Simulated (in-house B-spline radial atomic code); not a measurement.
**Mo⁵⁺: a fraction of an electron removed from 4d**

Aim: the energy of Mo⁵⁺ as a fraction of an electron is removed from 4d, to see how far it bends away from a straight line.

The numbers are computed with in-house B-spline radial atomic code version 1 (scalar-relativistic (spin-free one-electron X2C) HSE06, spin-polarised, spherical fractional occupations, Fermi nucleus, basis-set limit), except any that are marked as measured or tabulated.

## (1) Starting point

| Item | Value |
| --- | --- |
| element | molybdenum (Z = 42) |
| charge | +5 |
| electrons | 37 |
| configuration | [Kr] 4d1 |
| Hamiltonian | scalar-relativistic (X2C) |
| nucleus | Fermi, rms radius 4.409 fm |

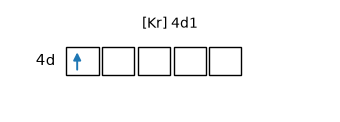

The shells outside the core, filled by Hund's rule for the drawing.

Where spins are not typed, each open shell is filled with up spins first.

## (2) The start, at fraction 0

Settings, as recorded:

```ini
Z = 42
electrons = 37.0
configuration = [Kr] 4d1
hamiltonian = x2c
method = hse06
spin_polarised = True
nucleus = fermi
rms_radius = 4.4091
mass_number = 98
atomic_mass = 97.905403609
speed_of_light = 137.035999084
```

## (3) 0.1 electron removed from 4d

The settings differ from step 2 so:

```diff
@@ -1,4 +1,4 @@
 Z = 42
-electrons = 37.0
-configuration = [Kr] 4d1
+electrons = 36.9
+configuration = [Kr] 4d0.9
 hamiltonian = x2c
```

## (4) 0.2 electron removed from 4d

The settings differ from step 3 so:

```diff
@@ -1,4 +1,4 @@
 Z = 42
-electrons = 36.9
-configuration = [Kr] 4d0.9
+electrons = 36.8
+configuration = [Kr] 4d0.8
 hamiltonian = x2c
```

## (5) 0.3 electron removed from 4d

The settings differ from step 4 so:

```diff
@@ -1,4 +1,4 @@
 Z = 42
-electrons = 36.8
-configuration = [Kr] 4d0.8
+electrons = 36.7
+configuration = [Kr] 4d0.7
 hamiltonian = x2c
```

## (6) 0.39 electron removed from 4d

The settings differ from step 5 so:

```diff
@@ -1,4 +1,4 @@
 Z = 42
-electrons = 36.7
-configuration = [Kr] 4d0.7
+electrons = 36.61
+configuration = [Kr] 4d0.61
 hamiltonian = x2c
```

## (7) 0.5 electron removed from 4d

The settings differ from step 6 so:

```diff
@@ -1,4 +1,4 @@
 Z = 42
-electrons = 36.61
-configuration = [Kr] 4d0.61
+electrons = 36.5
+configuration = [Kr] 4d0.5
 hamiltonian = x2c
```

## (8) 0.51 electron removed from 4d

The settings differ from step 7 so:

```diff
@@ -1,4 +1,4 @@
 Z = 42
-electrons = 36.5
-configuration = [Kr] 4d0.5
+electrons = 36.49
+configuration = [Kr] 4d0.49
 hamiltonian = x2c
```

## (9) 0.74 electron removed from 4d

The settings differ from step 8 so:

```diff
@@ -1,4 +1,4 @@
 Z = 42
-electrons = 36.49
-configuration = [Kr] 4d0.49
+electrons = 36.26
+configuration = [Kr] 4d0.26
 hamiltonian = x2c
```

## (10) 0.81 electron removed from 4d

The settings differ from step 9 so:

```diff
@@ -1,4 +1,4 @@
 Z = 42
-electrons = 36.26
-configuration = [Kr] 4d0.26
+electrons = 36.19
+configuration = [Kr] 4d0.19
 hamiltonian = x2c
```

## (11) 0.92 electron removed from 4d

The settings differ from step 10 so:

```diff
@@ -1,4 +1,4 @@
 Z = 42
-electrons = 36.19
-configuration = [Kr] 4d0.19
+electrons = 36.08
+configuration = [Kr] 4d0.08
 hamiltonian = x2c
```

## (12) 1 electron removed from 4d

The settings differ from step 11 so:

```diff
@@ -1,4 +1,4 @@
 Z = 42
-electrons = 36.08
-configuration = [Kr] 4d0.08
+electrons = 36.0
+configuration = [Ar] 3d10 4s2 4p6
 hamiltonian = x2c
```

**Question.** How does the energy change with the fraction, and which way and how far does it bend from the straight line between the ends?

As calculated:

| fraction | energy change (eV) | less the straight line (eV) | level 4d up (eV) | sum of <r²> (bohr²) |
| --- | --- | --- | --- | --- |
| 0 | 0.0000 | 0.0000 | -60.379 | 18.423 |
| 0.1 | 6.1074 | -0.6363 | -61.771 | 18.118 |
| 0.2 | 12.3545 | -1.1329 | -63.170 | 17.817 |
| 0.3 | 18.7417 | -1.4894 | -64.576 | 17.521 |
| 0.39 | 24.6108 | -1.6896 | -65.848 | 17.258 |
| 0.5 | 31.9399 | -1.7786 | -67.409 | 16.942 |
| 0.51 | 32.6147 | -1.7782 | -67.551 | 16.913 |
| 0.74 | 48.5295 | -1.3738 | -70.843 | 16.269 |
| 0.81 | 53.5239 | -1.1000 | -71.852 | 16.077 |
| 0.92 | 61.5151 | -0.5269 | -73.442 | 15.780 |
| 1 | 67.4369 | 0.0000 | empty | 15.566 |

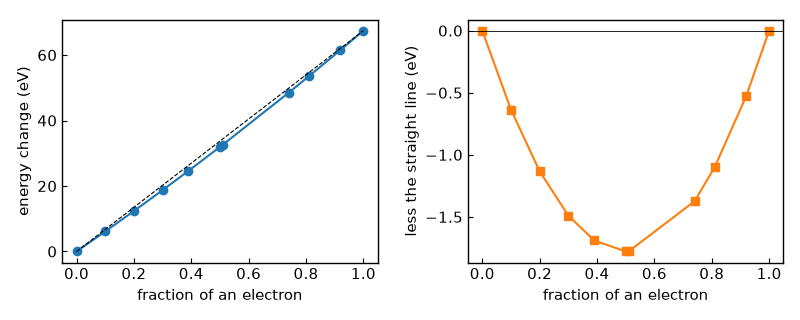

Energy against the fraction, with the straight line between the ends (left), and the difference from it (right).

**Reading.** From fraction 0 to 1 the energy changes by 67.437 eV. It sags under the straight line by up to 1.78 eV (at 0.5); exact theory is straight between whole electron numbers, so this convex bend is an error (delocalisation) that favours fractional charges. Slater's transition state, the slope from the orbital energy at fraction 0.5 (Janak's theorem), gives 67.409 eV for the whole step. The tabulated ionisation energy is 68.827 ± 0.00021 eV (measured; NIST Atomic Spectra Database), so the whole step is off by -1.39 eV, and minus the highest level at fraction 0 (60.379 eV) by -8.45 eV. Spin-orbit coupling is left out. Open shells are averaged (over orientations, and over spins where the run is restricted), while tables refer to the lowest levels. Here exact exchange is taken at spherical fractional occupations, which leaves self-interaction in open p, d and f shells; that spoils the energies somewhat, at whole numbers too.

**Sources of the measured values.**

From NIST Atomic Spectra Database: ionisation energy of Mo⁵⁺ 68.827 eV.

Cost: 11 timed runs behind this took 0.48 to 0.65 s of wall time each (median 0.52 s), on one thread (processor not recorded).
